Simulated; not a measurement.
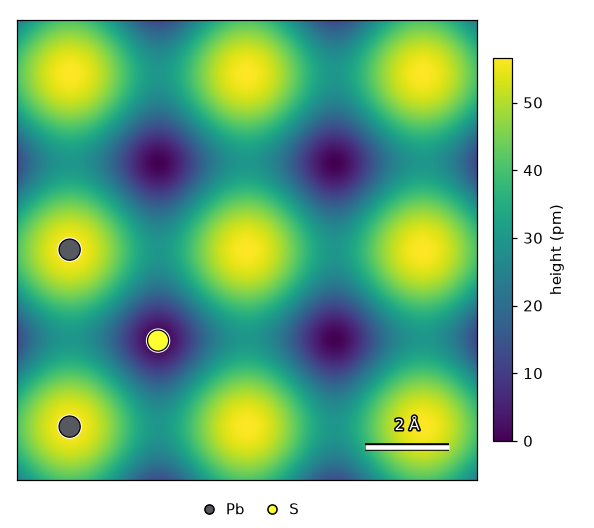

Constant-current image at a set point of 3.5 × 10⁻⁴ e/Å³ of PbS(012) (R3m bulk, the cell from a database of computed structures, not from a measurement, 4 atomic planes (those closer than 0.6 Å count as one), 9 Å, SPb-terminated), sample bias +1.15 V. The atoms seen from above are drawn over one corner (deeper ones smaller).

The STM signal is simulated in the Tersoff–Hamann approximation. Zero bias is put in the middle of the gap by convention. Bias windows are sharp sums over the levels of the k mesh.

Theory: DFT PBE, scalar-relativistic, plane waves, PAW. Cutoff 420 eV, 14 × 14 k-points, Gaussian smearing 0.05 eV, dipole correction. The slab is a cut without reconstruction beyond its cell, at the source's lattice constants, with its lower half held fixed and the rest relaxed. No spin polarisation. Spin–orbit coupling is left out; with Pb it can shift levels and gaps.

### Assign the bright and dark features to the surface structure.

The brightest spots lie over the top Pb atoms; the darkest points are over the top S atoms. The corrugation is 57 pm at a mean tip height of 3.5 Å.

Of two timed runs behind this (inputs of 8 atoms), the shorter took 2.5 min of wall time and the longer 5.7 min, on one thread of Arm Neoverse V2. For example: PBE relaxation, 2.5 min. The hosts were shared, so the times are rough. The program was a development build.
